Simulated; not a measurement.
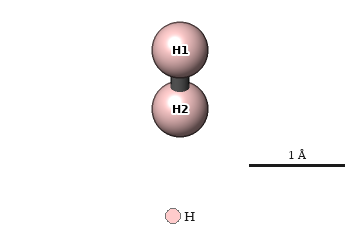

**Figure 1.** The input geometry (ball-and-stick view, seen at an oblique angle; atoms are numbered from 1 in the order of the input). Bond lengths as drawn: H–H 0.75 Å.

# Geometry relaxation, with input and output: H2

The run: geometry relaxation of H2. Method and program: RKS PBE0-D4/def2-TZVP.

Figures and captions count atoms from 1; the log counts them from 0 in places.

### Log
```
Functional definition: PBE0
  name "PBE0"
  cite "Adamo & Barone, J. Chem. Phys. 110, 6158 (1999) doi:10.1063/1.478522"
  cite "Perdew, Burke & Ernzerhof, Phys. Rev. Lett. 77, 3865 (1996) doi:10.1103/PhysRevLett.77.3865"
  parent pbe
  parameter a = 0.25
  parameter kappa = 0.804
  parameter beta = 0.06672455060314922
  exchange = (1 - a)*pbe_x(kappa = kappa, mu = beta*pi^2/3) + a*exact_x
  correlation = pbe_c(beta = beta)
88 factors; their error is unknown
mean field evaluation 1: about -31.7050 eV, gradient 5.0e0 eV
mean field evaluation 2: about -31.7887 eV, gradient 7.3e-1 eV
mean field evaluation 4: about -31.7885 eV, gradient 5.9e-2 eV
mean field evaluation 8: about -31.7885 eV, gradient 1.7e-5 eV
mean field -31.78848634 eV, -1.1682053258 hartree, gradient 1.7e-5 eV, S^2 0.000000; 0 other end points of the search recorded, 0 dependent functions left out
the calculation of the forces begins
reference -31.78850222 eV, -1.1682059095 hartree; 1, 1 occupied and 11, 11 virtual orbitals, 88 factors
relax step   1: F+E_penalty+E_count = -31.79009394 eV  Δ(F+E_penalty+E_count) = +0.000e0 eV  max|allowed force component| = 8.115e-2 eV/Å  Δτ_max = 0.0000 Å  (15 SCF iters, accepted)
these checks for a lower state are left out or cut short: starts, cluster_reference, orbital_swaps, neighbouring_geometries, increment
88 factors; their error is unknown
mean field evaluation 16: about -31.7887 eV, gradient 8.2e-6 eV
mean field -31.78865267 eV, -1.1682114385 hartree, gradient 8.2e-6 eV, S^2 0.000000; 0 other end points of the search recorded, 0 dependent functions left out
the calculation of the forces begins
reference -31.78866853 eV, -1.1682120215 hartree; 1, 1 occupied and 11, 11 virtual orbitals, 88 factors
relax step   2: F+E_penalty+E_count = -31.79025923 eV  Δ(F+E_penalty+E_count) = -1.653e-4 eV  max|allowed force component| = 1.651e-3 eV/Å  Δτ_max = 0.0015 Å  (18 SCF iters, accepted)
88 factors; their error is unknown
mean field -31.78865267 eV, -1.1682114385 hartree, gradient 8.1e-6 eV, S^2 0.000000; 1 other end points of the search recorded, 0 dependent functions left out
the calculation of the forces begins
reference -31.78866853 eV, -1.1682120215 hartree; 1, 1 occupied and 11, 11 virtual orbitals, 88 factors
Total energy: -31.79027509 eV, -1.1682710615 hartree
Atom 0 at     0.325587     2.946638     0.694956 Å, force    -0.000127    -0.001651    -0.001462 eV/Å
Atom 1 at     0.282562     2.389049     0.200967 Å, force     0.000127     0.001651     0.001462 eV/Å
Dipole moment:    -0.000000     0.000000     0.000000 e Å
```

### Trajectory as extended XYZ (Å, eV, eV/Å), 2 frames, from step=1 to step=2
```
2
Properties=species:S:1:pos:R:3:forces:R:3 step=1 energy=-31.79009
H     0.3257    2.9477    0.6959   -0.0063  -0.0811  -0.0719
H     0.2825    2.3879    0.2000    0.0063   0.0811   0.0719
2
Properties=species:S:1:pos:R:3:forces:R:3 step=2 energy=-31.79026
H     0.3256    2.9466    0.6950   -0.0001  -0.0017  -0.0015
H     0.2826    2.3890    0.2010    0.0001   0.0017   0.0015
```

This output came from the following input.

### Input file
```yaml
crystal:
  periodic: [false, false, false]
  atoms:
    - {symbol: H, position_ang: [0.325673, 2.947749, 0.695941]}
    - {symbol: H, position_ang: [0.282476, 2.387938, 0.199982]}
basis:
  gaussian: {orbitals: def2-TZVP}
hamiltonian: {xc: pbe0, dispersion: d4}
relax: {f_tol: 0.005, max_steps: 200}
```

Command:
```bash
dft run in.yaml --threads 4 --pin off --events-out ev --progress --plain --max-ram 9574MiB
```

### Results in brief

- outcome: converged
- total energy: −31.7903 eV
- mean-field energy: −31.7887 eV
- dispersion energy: −0.0016 eV
- SCF solution under orbital rotations: stable
- largest force (length of the vector) at the end: 0.002 eV/Å
- dipole moment: 0.00 D
- hardware: 4 threads of Arm Neoverse V1, 23 GiB of memory available, shared host
- peak memory: 0.44 GiB

The PBE0-D4/def2-TZVP relaxation behind this (2 atoms in its input) took 0.15 s of wall time on 4 threads of Arm Neoverse V1. The machine was shared with other jobs. The program was a development build.
